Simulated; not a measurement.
# MgPd: how the settings move a relaxation

Aim: see which settings change the result for MgPd, by how much, and at what cost.

Computed with an electronic-structure code (reference: DFT, PBEsol, PAW with the program's default frozen-core files, scalar-relativistic; relaxation of cell and atoms, unless a step's input says otherwise).

1 further run of the same task is left out (set aside as unsound or not needed).

**1. The structure to begin with**

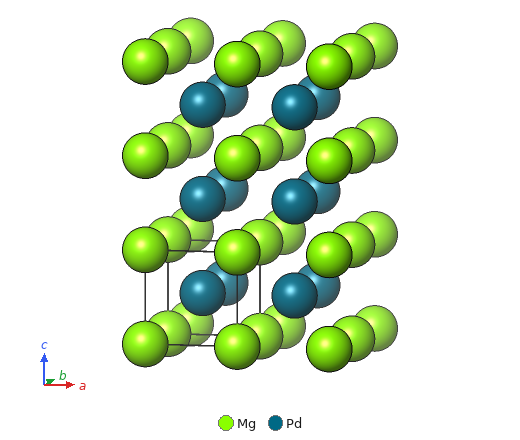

Start, viewed slightly off an axis; magnesium green, palladium blue. 2×2×3 cells are drawn. Atoms on the faces are drawn again on the opposite ones.

Structure file:

```cif
data_structure
_symmetry_space_group_name_H-M 'Pm-3m'
_symmetry_Int_Tables_number 221
_cell_length_a 3.1416
_cell_length_b 3.1416
_cell_length_c 3.1416
_cell_angle_alpha 90.000
_cell_angle_beta 90.000
_cell_angle_gamma 90.000
_cell_volume 31.01
loop_
_atom_site_label
_atom_site_type_symbol
_atom_site_symmetry_multiplicity
_atom_site_Wyckoff_symbol
_atom_site_fract_x
_atom_site_fract_y
_atom_site_fract_z
_atom_site_occupancy
Mg1 Mg 1 a 0.00000 0.00000 0.00000 1
Pd1 Pd 1 b 0.50000 0.50000 0.50000 1
```

**2. The reference run**

Contents of input.yaml:

```yaml
crystal:
  lattice:
    - [3.14157942797, 0.0, 0.0]
    - [0.0, 3.14157942797, 0.0]
    - [0.0, 0.0, 3.14157942797]
  atoms:
    - { symbol: Mg, position: [0.0, 0.0, 0.0] }
    - { symbol: Pd, position: [0.5, 0.5, 0.5] }
kpoints:
  mp_grid: { grid: [14, 14, 14] }
scf:
  occupations: { method: fermi_dirac, width: 0.05 }
hamiltonian:
  xc: pbesol
  pseudopotentials: { kind: paw }
relax:
  f_tol: 0.002
  max_steps: 80
  cell: { p_target: 5 }
output:
  forces: true
  stress: true
```

Command:

```console
$ dft run input.yaml --threads 1 --pin off --max-ram 2560MiB --backend cpu --events-out ev --progress --plain --runs-dir out
```

Excerpt of the output:

```text
[...]
Basis set: ecut = 420 eV, 619 PW (Γ), exchange–correlation on 48×48×48 points (8 copies of the dense FFT grid, shifted against one another)
[...]
k-points: 120 of 2744
[...]
SCF iter   1: F=—  HF=-8820.109436 eV  |F-HF|=—  |Δ(HF+E_count)|=         —  Δρ=9.20e-3  dr2=2.75e-2  ethr=1.77e-3  ⟨swp⟩=5.3  Hψ=10287  notcnv=0
preconditioner: auto → none  [metal: Δε(μ)=0.065 eV  Ē_g=9.345 eV  σ=0.050 eV  W_gap=0.30  n_scr=6 (ndim 8)  ℏωp=23.1 eV  f_vac=0.000  D(μ)=0.59/eV (n_scr^D=0)  sad-step TF]
SCF iter   2: F=—  HF=-8820.105064 eV  |F-HF|=—  |Δ(HF+E_count)|=   4.37e-3  Δρ=4.56e-3  dr2=7.68e-3  ethr=9.83e-5  ⟨swp⟩=1.6  Hψ=3249  notcnv=0  defer=6
[...]
relax step   1: F+E_penalty+E_count = -8820.10342734 eV  Δ(F+E_penalty+E_count) = +0.000e0 eV  max|allowed force component| = 3.208e-29 eV/Å  Δτ_max = 0.0000 Å  P = -0.010 GPa  Ω = 31.006 Å³  (6 SCF iters, dr2 threshold 1.00e-7 eV, accepted)
[...]
Basis set: ecut = 420 eV, 587 PW (Γ), exchange–correlation on 48×48×48 points (8 copies of the dense FFT grid, shifted against one another)
[...]
relax step   2: F+E_penalty+E_count = -8820.06915505 eV  Δ(F+E_penalty+E_count) = +3.427e-2 eV  max|allowed force component| = 1.689e-29 eV/Å  Δτ_max = 0.0000 Å  P = +6.801 GPa  Ω = 29.286 Å³  energy of the carried Pulay correction = +2.583e-4 eV  (6 SCF iters
[...]
relax step   3: F+E_penalty+E_count = -8820.08492596 eV  Δ(F+E_penalty+E_count) = -1.577e-2 eV  max|allowed force component| = 2.557e-29 eV/Å  Δτ_max = 0.0000 Å  P = +4.866 GPa  Ω = 29.722 Å³  energy of the carried Pulay correction = +1.914e-4 eV  (6 SCF iters
[...]
relax step   4: F+E_penalty+E_count = -8820.08399009 eV  Δ(F+E_penalty+E_count) = +9.359e-4 eV  max|allowed force component| = 4.191e-30 eV/Å  Δτ_max = 0.0000 Å  P = +4.997 GPa  Ω = 29.691 Å³  energy of the carried Pulay correction = +1.961e-4 eV  (6 SCF iters
[...]
SCF iter   5: F=-8820.083761 eV  HF=-8820.083761 eV  |F-HF|=0.00e0  |Δ(HF+E_count)|=  6.91e-11  Δρ=7.22e-8  dr2=1.26e-12  ethr=1.00e-12  ⟨swp⟩=1.0  Hψ=2160  notcnv=0
SCF iter   6: F=-8820.083761 eV  HF=-8820.083761 eV  |F-HF|=1.82e-12  |Δ(HF+E_count)|=    0.00e0  Δρ=9.97e-9  dr2=9.83e-15  ethr=1.00e-12  ⟨swp⟩=3.8  Hψ=8339  notcnv=0
[...]
relax step   5: F+E_penalty+E_count = -8820.08376084 eV  Δ(F+E_penalty+E_count) = +2.292e-4 eV  max|allowed force component| = 1.265e-29 eV/Å  Δτ_max = 0.0000 Å  P = +5.006 GPa  Ω = 29.691 Å³  stress off target by 5.84e-3 GPa  SCF on the basis re-selected at t
[...]
SCF converged after 6 iterations
Free energy (F): -8820.083761 eV
[...]
E sigma→0 (E₀):  -8820.081400 eV
[...]
Fermi energy:    14.679796 eV
[...]
  P = ⅓ Tr σ = 5.0058 GPa (50.058 kbar)
--- Relaxed structure (4 steps of the walk, 4 accepted, 1 SCFs on fresh bases) ---
[...]
```

Wall time 12 s (1 thread of Arm Neoverse V2, shared host); peak memory 0.34 GiB.

**3. Changing settings: mixing.algorithm anderson, mixing.beta 0.7, preconditioner none, chi_scale 0.1**

input.yaml, as its differences from that of step 2:

```diff
@@ -12,2 +12,4 @@
   occupations: { method: fermi_dirac, width: 0.05 }
+  mixing: { algorithm: anderson, beta: 0.7, preconditioner: none }
+  initial_density: { chi_scale: 0.1 }
 hamiltonian:
```

Command:

```console
$ dft run input.yaml --threads 1 --pin off --max-ram 2560MiB --backend cpu --events-out ev --progress --plain --runs-dir out
```

Output:

```text
Engine: dft
Pseudopotentials: kind: paw
Pseudopotential: Mg, paw, valence charge 10, recommended cutoff 420 eV (normal), Mg.paw
Pseudopotential: Pd, paw, valence charge 18, recommended cutoff 420 eV (normal), Pd.paw
Functional definition: PBEsol
  exchange = pbesol_x
  correlation = pbesol_c
Crystal: 2 atoms, lattice volume = 31.006 Å³
Basis set: ecut = 420 eV, 619 PW (Γ), exchange–correlation on 48×48×48 points (8 copies of the dense FFT grid, shifted against one another)
Bands: 18, of which v1, the nominal top of the filled ones, is band 14 counted from 1 (13 counted from 0)
Symmetry: 48 space group operations
Space group: Pm-3m (ITA 221), of the structure as read, at distance tolerance 3.1e-5 Å
k-points: 120 of 2744
Non-local potential: Mg, projectors of the file, l = 0: 3, l = 1: 2, l = 2: 1
Non-local potential: Pd, projectors of the file, l = 0: 2, l = 1: 2, l = 2: 2, l = 3: 1
PAW form: soft (Blöchl's): semilocal exchange-correlation on the pseudo side does not see the compensation charge
PAW frozen core: Mg, regenerated for the run's functional, and the local potential with it (the file was generated under x = pbe(κ = 0.804, μ = 0.2195149727645171), c = pbe(β = 0.06672455060314922))
PAW frozen core: Pd, regenerated for the run's functional, and the local potential with it (the file was generated under x = pbe(κ = 0.804, μ = 0.2195149727645171), c = pbe(β = 0.06672455060314922))
PAW one-centre angular grid: Mg, 110 points (default); XC on 64 Gauss nodes
PAW one-centre angular grid: Pd, 590 points (default); XC on 64 Gauss nodes
Initial density: superposition of atomic densities (chi_scale 0.1, normalization cell, long waves kept (reshape's long-wave potential 0.00 eV rms))
Initial wavefunctions: pseudopotential atomic-orbital guess
Functional: x = pbesol(κ = 0.804, μ = 0.12345679012345678), c = pbesol(β = 0.046)
SCF iter   1: F=—  HF=-8825.737251 eV  |F-HF|=—  |Δ(HF+E_count)|=         —  Δρ=2.71e-1  dr2=3.09e1  ethr=3.10e-3  ⟨swp⟩=5.3  Hψ=10127  notcnv=0
SCF iter   2: F=—  HF=-8842.608859 eV  |F-HF|=—  |Δ(HF+E_count)|=    1.69e1  Δρ=4.42e-1  dr2=6.68e1  ethr=3.10e-3  ⟨swp⟩=4.2  Hψ=8056  notcnv=0  κ⁻¹=1.0e0(r=1)
SCF iter   3: F=—  HF=-8820.705837 eV  |F-HF|=—  |Δ(HF+E_count)|=    2.19e1  Δρ=7.57e-2  dr2=2.62e0  ethr=3.10e-3  ⟨swp⟩=4.0  Hψ=6867  notcnv=0  defer=8  κ⁻¹=1.9e-2(r=2)
SCF iter   4: F=—  HF=-8820.134605 eV  |F-HF|=—  |Δ(HF+E_count)|=   5.71e-1  Δρ=1.94e-2  dr2=1.73e-1  ethr=3.10e-3  ⟨swp⟩=2.1  Hψ=3798  notcnv=0  defer=8  κ⁻¹=1.0e-4(r=3)
SCF iter   5: F=—  HF=-8820.108489 eV  |F-HF|=—  |Δ(HF+E_count)|=   2.61e-2  Δρ=7.61e-3  dr2=2.54e-2  ethr=6.18e-4  ⟨swp⟩=2.2  Hψ=3788  notcnv=0  defer=7  κ⁻¹=6.0e-7(r=4)
SCF iter   6: F=—  HF=-8820.103408 eV  |F-HF|=—  |Δ(HF+E_count)|=   5.08e-3  Δρ=4.92e-4  dr2=7.35e-5  ethr=9.08e-5  ⟨swp⟩=2.0  Hψ=3171  notcnv=0  defer=7  κ⁻¹=9.4e-8(r=5)
SCF iter   7: F=—  HF=-8820.103429 eV  |F-HF|=—  |Δ(HF+E_count)|=   2.06e-5  Δρ=1.35e-4  dr2=7.20e-6  ethr=2.63e-7  ⟨swp⟩=2.5  Hψ=3613  notcnv=0  defer=7  κ⁻¹=4.1e-9(r=6)
SCF iter   8: F=—  HF=-8820.103427 eV  |F-HF|=—  |Δ(HF+E_count)|=   1.50e-6  Δρ=3.88e-5  dr2=6.70e-7  ethr=2.57e-8  ⟨swp⟩=1.2  Hψ=2191  notcnv=0  defer=7  κ⁻¹=5.2e-11(r=7)
SCF iter   9: F=—  HF=-8820.103427 eV  |F-HF|=—  |Δ(HF+E_count)|=   1.18e-7  Δρ=1.89e-5  dr2=1.25e-7  ethr=3.57e-10  ⟨swp⟩=4.8  Hψ=7077  notcnv=0  κ⁻¹=6.9e-13(r=7)
SCF iter  10: F=-8820.103427 eV  HF=-8820.103427 eV  |F-HF|=5.33e-9  |Δ(HF+E_count)|=   2.48e-8  Δρ=3.87e-6  dr2=5.96e-9  ethr=3.57e-10  ⟨swp⟩=4.0  Hψ=6636  notcnv=0
SCF 1 converged in 10 iterations: F = -8820.103427 eV  dr2 = 5.96e-9
relax step   1: F+E_penalty+E_count = -8820.10342733 eV  Δ(F+E_penalty+E_count) = +0.000e0 eV  max|allowed force component| = 2.630e-29 eV/Å  Δτ_max = 0.0000 Å  P = -0.010 GPa  Ω = 31.006 Å³  (10 SCF iters, dr2 threshold 1.00e-7 eV, accepted)
Crystal: 2 atoms, lattice volume = 29.286 Å³
Basis set: ecut = 420 eV, 587 PW (Γ), exchange–correlation on 48×48×48 points (8 copies of the dense FFT grid, shifted against one another)
Initial density: handed on by an earlier stage of this run
Initial wavefunctions: those handed on with the density
iter 1 solved again at ethr=2.48e-4 eV; its pass at ethr=3.10e-3 eV (dr2=6.95e-2 eV) is discarded
SCF iter   1: F=—  HF=-8820.084981 eV  |F-HF|=—  |Δ(HF+E_count)|=         —  Δρ=1.26e-2  dr2=6.96e-2  ethr=2.48e-4  ⟨swp⟩=1.0  Hψ=12249  notcnv=0
SCF iter   2: F=—  HF=-8820.122301 eV  |F-HF|=—  |Δ(HF+E_count)|=   3.73e-2  Δρ=2.72e-2  dr2=2.46e-1  ethr=2.48e-4  ⟨swp⟩=3.0  Hψ=4501  notcnv=0  κ⁻¹=1.0e0(r=1)
SCF iter   3: F=—  HF=-8820.069130 eV  |F-HF|=—  |Δ(HF+E_count)|=   5.32e-2  Δρ=6.42e-4  dr2=9.01e-5  ethr=2.48e-4  ⟨swp⟩=2.2  Hψ=4273  notcnv=0  defer=7  κ⁻¹=1.2e-2(r=2)
SCF iter   4: F=—  HF=-8820.069153 eV  |F-HF|=—  |Δ(HF+E_count)|=   2.31e-5  Δρ=1.40e-4  dr2=3.62e-6  ethr=3.22e-7  ⟨swp⟩=2.0  Hψ=3841  notcnv=0  defer=7  κ⁻¹=3.9e-5(r=3)
SCF iter   5: F=-8820.069154 eV  HF=-8820.069154 eV  |F-HF|=6.38e-8  |Δ(HF+E_count)|=   6.00e-7  Δρ=2.57e-5  dr2=1.52e-7  ethr=7.14e-10  ⟨swp⟩=4.4  Hψ=7023  notcnv=0
SCF 2 converged in 5 iterations: F = -8820.069154 eV  dr2 = 1.52e-7
relax step   2: F+E_penalty+E_count = -8820.06915386 eV  Δ(F+E_penalty+E_count) = +3.427e-2 eV  max|allowed force component| = 8.382e-30 eV/Å  Δτ_max = 0.0000 Å  P = +6.800 GPa  Ω = 29.286 Å³  energy of the carried Pulay correction = +2.583e-4 eV  (5 SCF iters, dr2 threshold 2.00e-7 eV, accepted)
Crystal: 2 atoms, lattice volume = 29.722 Å³
iter 1 solved again at ethr=1.64e-5 eV; its pass at ethr=3.10e-3 eV (dr2=4.58e-3 eV) is discarded
SCF iter   1: F=—  HF=-8820.086015 eV  |F-HF|=—  |Δ(HF+E_count)|=         —  Δρ=3.25e-3  dr2=4.79e-3  ethr=1.64e-5  ⟨swp⟩=1.0  Hψ=11779  notcnv=0
SCF iter   2: F=—  HF=-8820.088622 eV  |F-HF|=—  |Δ(HF+E_count)|=   2.61e-3  Δρ=7.18e-3  dr2=1.76e-2  ethr=1.64e-5  ⟨swp⟩=2.0  Hψ=4090  notcnv=0  κ⁻¹=1.0e0(r=1)
SCF iter   3: F=—  HF=-8820.084925 eV  |F-HF|=—  |Δ(HF+E_count)|=   3.70e-3  Δρ=1.98e-4  dr2=1.18e-5  ethr=1.64e-5  ⟨swp⟩=2.0  Hψ=4034  notcnv=0  κ⁻¹=1.2e-2(r=2)
SCF iter   4: F=—  HF=-8820.084921 eV  |F-HF|=—  |Δ(HF+E_count)|=   3.39e-6  Δρ=3.78e-5  dr2=2.13e-7  ethr=4.22e-8  ⟨swp⟩=2.2  Hψ=3977  notcnv=0  κ⁻¹=4.3e-5(r=3)
SCF iter   5: F=-8820.084922 eV  HF=-8820.084922 eV  |F-HF|=1.24e-8  |Δ(HF+E_count)|=   3.67e-8  Δρ=9.33e-6  dr2=2.30e-8  ethr=7.14e-10  ⟨swp⟩=4.0  Hψ=6693  notcnv=0
SCF 3 converged in 5 iterations: F = -8820.084922 eV  dr2 = 2.30e-8
relax step   3: F+E_penalty+E_count = -8820.08492152 eV  Δ(F+E_penalty+E_count) = -1.577e-2 eV  max|allowed force component| = 1.101e-30 eV/Å  Δτ_max = 0.0000 Å  P = +4.867 GPa  Ω = 29.722 Å³  energy of the carried Pulay correction = +1.914e-4 eV  (5 SCF iters, dr2 threshold 2.00e-7 eV, accepted)
Crystal: 2 atoms, lattice volume = 29.691 Å³
iter 1 solved again at ethr=7.79e-8 eV; its pass at ethr=3.10e-3 eV (dr2=2.18e-5 eV) is discarded
SCF iter   1: F=—  HF=-8820.083994 eV  |F-HF|=—  |Δ(HF+E_count)|=         —  Δρ=2.30e-4  dr2=2.40e-5  ethr=7.79e-8  ⟨swp⟩=1.1  Hψ=10152  notcnv=0
SCF iter   2: F=—  HF=-8820.084009 eV  |F-HF|=—  |Δ(HF+E_count)|=   1.49e-5  Δρ=5.05e-4  dr2=8.71e-5  ethr=7.79e-8  ⟨swp⟩=2.0  Hψ=3619  notcnv=0  κ⁻¹=1.0e0(r=1)
SCF iter   3: F=—  HF=-8820.083991 eV  |F-HF|=—  |Δ(HF+E_count)|=   1.84e-5  Δρ=1.39e-5  dr2=6.16e-8  ethr=7.79e-8  ⟨swp⟩=2.0  Hψ=3599  notcnv=0  κ⁻¹=1.2e-2(r=2)
SCF iter   4: F=-8820.083991 eV  HF=-8820.083991 eV  |F-HF|=2.38e-10  |Δ(HF+E_count)|=   1.37e-8  Δρ=2.47e-6  dr2=9.34e-10  ethr=1.58e-10  ⟨swp⟩=4.0  Hψ=6711  notcnv=0
SCF 4 converged in 4 iterations: F = -8820.083991 eV  dr2 = 9.34e-10
relax step   4: F+E_penalty+E_count = -8820.08399084 eV  Δ(F+E_penalty+E_count) = +9.307e-4 eV  max|allowed force component| = 5.259e-30 eV/Å  Δτ_max = 0.0000 Å  P = +4.997 GPa  Ω = 29.691 Å³  energy of the carried Pulay correction = +1.961e-4 eV  (4 SCF iters, dr2 threshold 4.42e-8 eV, accepted)
Initial wavefunctions: pseudopotential atomic-orbital guess (no wavefunctions were taken with the density)
iter 1 solved again at ethr=2.87e-9 eV; its pass at ethr=3.10e-3 eV (dr2=8.04e-7 eV) is discarded
SCF iter   1: F=—  HF=-8820.083760 eV  |F-HF|=—  |Δ(HF+E_count)|=         —  Δρ=5.85e-5  dr2=1.79e-7  ethr=2.87e-9  ⟨swp⟩=3.7  Hψ=16808  notcnv=0
SCF iter   2: F=—  HF=-8820.083762 eV  |F-HF|=—  |Δ(HF+E_count)|=   2.01e-6  Δρ=2.52e-5  dr2=1.42e-7  ethr=6.40e-10  ⟨swp⟩=2.0  Hψ=3842  notcnv=0  κ⁻¹=1.0e0(r=1)
SCF iter   3: F=—  HF=-8820.083762 eV  |F-HF|=—  |Δ(HF+E_count)|=   7.93e-9  Δρ=1.46e-5  dr2=5.53e-8  ethr=5.07e-10  ⟨swp⟩=2.0  Hψ=2851  notcnv=0  κ⁻¹=3.3e-1(r=2)
SCF iter   4: F=—  HF=-8820.083762 eV  |F-HF|=—  |Δ(HF+E_count)|=   6.84e-9  Δρ=2.03e-6  dr2=2.17e-10  ethr=1.97e-10  ⟨swp⟩=2.0  Hψ=2759  notcnv=0  κ⁻¹=1.7e-2(r=3)
SCF iter   5: F=-8820.083762 eV  HF=-8820.083762 eV  |F-HF|=0.00e0  |Δ(HF+E_count)|=  3.35e-10  Δρ=2.65e-7  dr2=8.62e-12  ethr=1.00e-12  ⟨swp⟩=3.3  Hψ=9912  notcnv=0
SCF 5 converged in 5 iterations: F = -8820.083762 eV  dr2 = 8.62e-12
relax step   5: F+E_penalty+E_count = -8820.08376160 eV  Δ(F+E_penalty+E_count) = +2.292e-4 eV  max|allowed force component| = 8.415e-30 eV/Å  Δτ_max = 0.0000 Å  P = +5.006 GPa  Ω = 29.691 Å³  stress off target by 5.73e-3 GPa  SCF on the basis re-selected at this cell (its energy is not comparable with the rows above)  (5 SCF iters)
basis re-selected at this cell: Δ(F+E_penalty+E_count) = +2.292e-4 eV, ΔP = +0.009 GPa vs the last step (what re-selecting the basis moved, of the pressure what is left beyond the Pulay correction that the steps carried, after the strain that the cell walked since its last selection, with what the two solves' SCF thresholds leave and, on support functions, any second-order correction that the steps lacked; it is no measure of the basis error at this ecutwfc). This SCF's stress stands 5.73e-3 GPa from its target on what of the cell is left free (relax.cell.stress_tol is 5.00e-2 GPa) and its largest allowed force component is 8.41e-30 eV/Å (relax.f_tol is 2.00e-3 eV/Å): within both
SCF converged after 5 iterations
Stability not checked: this state was not tested for a lower state beside it, because the mixer in use, unlike msr1, does not test its closes by its own steps (another_mixer; see scf.mixing.algorithm and scf.lower_state_search)
Free energy (F): -8820.083762 eV
Harris-Foulkes:  -8820.083762 eV  (|F-HF|=0.00e0)
Internal energy: -8820.079041 eV  (E = F + TS)
E sigma→0 (E₀):  -8820.081401 eV
Entropy (-TS):   -0.004721 eV (-2.360 meV/atom)
Fermi energy:    14.679779 eV
--- Per-component energies (eV) ---
  E_band       = -498.471258
  E_kinetic    = 593.808281
  E_local      = -3392.702638  (includes V_loc(G=0)·N_el)
  E_nonlocal   = 314.748426
  E_hartree    = 1296.278105
  E_xc         = -198.363552
  E_vxc        = -251.019221  (∫ρ·V_xc dr)
  E_paw        = -3965.807372  (= ΣΔE_a)
  E_vpaw       = -355.862401  (= ΣTr[D̂ρ^β])
  E_aug_tail   = 0.000177  (compensation charges beyond the density's cutoff)
  E_ewald      = -3468.401855
  E_core_change = 0.361386  (= ΣΔE_core)
  E_smearing   = -0.004721  (= −TS)
  E_closure    = 0.000000  (closes the sum)
  Σ components = -8820.083762   (vs F -8820.083762, Δ=0.00e0)
--- Forces (eV/Å), atoms counted from 1 ---
  atom   1  Mg     0.00000000    -0.00000000     0.00000000
  atom   2  Pd     0.00000000     0.00000000     0.00000000
  max |Σ_I F_I| component: 1.68e-29 eV/Å
--- Stress (GPa, compression-positive) ---
        5.005732       0.000000      -0.000000
        0.000000       5.005732      -0.000000
       -0.000000      -0.000000       5.005732
  P = ⅓ Tr σ = 5.0057 GPa (50.057 kbar)
--- Relaxed structure (4 steps of the walk, 4 accepted, 1 SCFs on fresh bases) ---
  F+E_penalty+E_count = -8820.08376160 eV   max|allowed force component| = 8.415e-30 eV/Å   (the final SCF, on the basis selected at the relaxed cell)
  cell:  # Å, volume = 29.6914 Å³
    - [3.0965429633012107, 4.814824860968089e-34, -6.419766481290786e-35]
    - [2.2469182684517753e-34, 3.0965429633012107, 0.0]
    - [-1.925929944387236e-34, 0.0, 3.0965429633012107]
  atoms:
    - { symbol: Mg, position: [5.0819388466861235e-49, -1.277177337963578e-36, -1.2771773379608193e-36] }
    - { symbol: Pd, position: [0.5, 0.5, 0.5] }
```

It took 12 s on 1 thread of Arm Neoverse V2, shared host; peak memory 0.33 GiB.

Same state: the changed mixing and start leaves the energy within 0.5 meV/atom. Cost: 29 SCF cycles against 30.

**4. Side by side**

| run | ending | energy change | pressure (GPa) | gap (eV) | force (eV/Å) | cycles | time |
| --- | --- | --- | --- | --- | --- | --- | --- |
| reference | converged | 0 | 5.0 | 0.00 | 0.00 | 30 | 12 s |
| 1: mixing.algorithm anderson, mixing.beta 0.7, preconditioner none, chi_scale 0.1 | converged | 0.0 meV/atom | 5.0 | 0.00 | 0.00 | 29 | 12 s |

**Reading.** The changed mixing and start doesn't alter the result here (within 0.5 meV/atom). Cost: 29 SCF cycles against 30.
